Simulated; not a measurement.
# Band structure of CdBr₂

CdBr₂ (space group R3̄m, No. 166); a = 3.917 Å and c = 18.284 Å. The plot shows bands calculated with the LDA functional (a plane-wave cutoff of 420 eV and 6 × 6 × 6 k-points). Dots are the computed points. Zero is the top of the valence band.

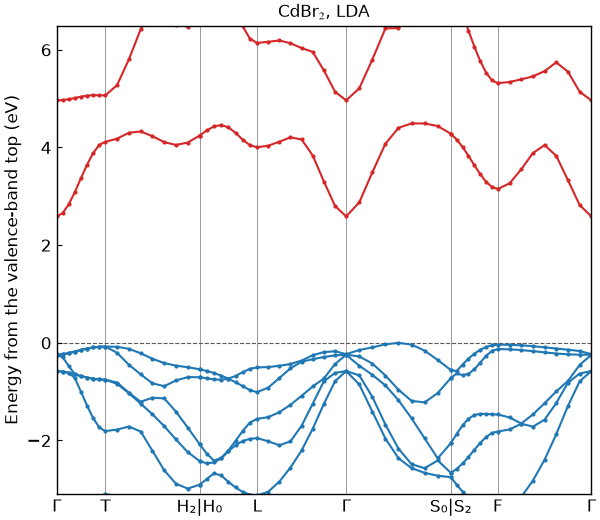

Along this path the valence-band top lies between Γ and S₀ (about 50 % of the way from Γ) and the conduction-band bottom at Γ. The gap between them is 2.59 eV and indirect; the smallest vertical gap is 2.82 eV, at Γ. LDA as a rule gives too small a gap, so the measured one is probably larger. The run leaves out spin–orbit coupling, which splits some of these bands by up to a few tenths of an eV.

| point | highest filled (eV) | lowest empty (eV) | difference (eV) |
| --- | --- | --- | --- |
| Γ | −0.23 | 2.59 | 2.82 |
| T | −0.08 | 4.12 | 4.19 |
| H₂ | −0.54 | 4.24 | 4.79 |
| H₀ | −0.54 | 4.24 | 4.79 |
| L | −0.50 | 4.00 | 4.51 |
| S₀ | −0.56 | 4.28 | 4.84 |
| S₂ | −0.56 | 4.28 | 4.84 |
| F | −0.04 | 3.15 | 3.19 |

What the underlying runs cost (LDA, CdBr2, 3 atoms, k-mesh 6×6×6, cutoff 420 eV), all on 4 threads of Arm Neoverse V1, shared host:

| run | dense mesh | wall time |
| --- | --- | --- |
| relaxation of atoms | – | 3.3 s |
| SCF, dense-mesh levels and bands, from a saved state | 12×12×12 | 4.3 s |
